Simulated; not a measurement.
# Relaxation around Se on the Br site in SrBr₂

Se on the Br site in SrBr₂, a crystal with space group Pnma: charge state −1, in a supercell of 72 atoms. The atoms were relaxed with PBEsol.

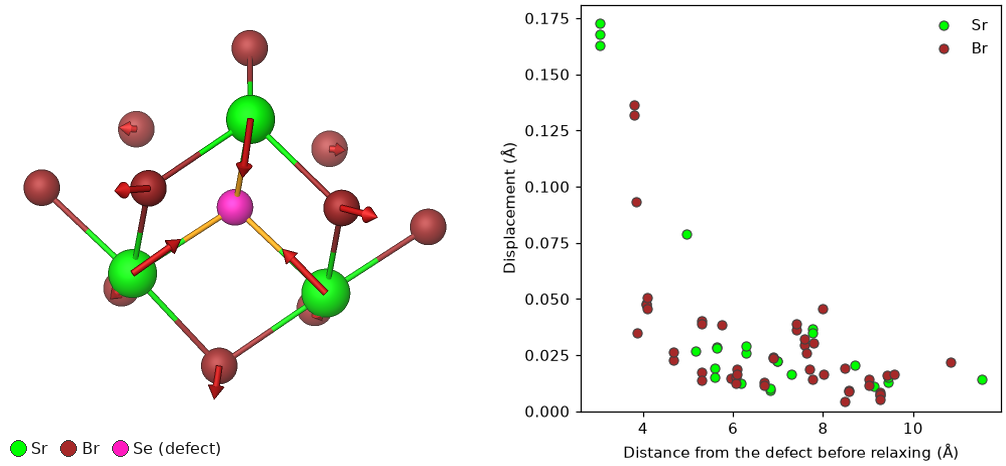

Left: the surroundings of the defect before relaxing, with arrows 9 times as long as the displacements. Right: how far each other atom moves.

The nearest neighbours of the Se atom are three Sr. Their distance from it shrinks from 3.04 to 2.88 Å on average. The largest displacement of another atom is 0.17 Å; beyond 5.6 Å, half the shortest distance between a defect and its periodic image, no atom moves by more than 0.05 Å.

Cost of the run (relaxation of atoms, PBEsol, Sr24SeBr47, 72 atoms, charge -1, k-mesh 1×1×1, cutoff 420 eV): 3.5 min of wall time on 4 threads of Arm Neoverse V1, shared host.
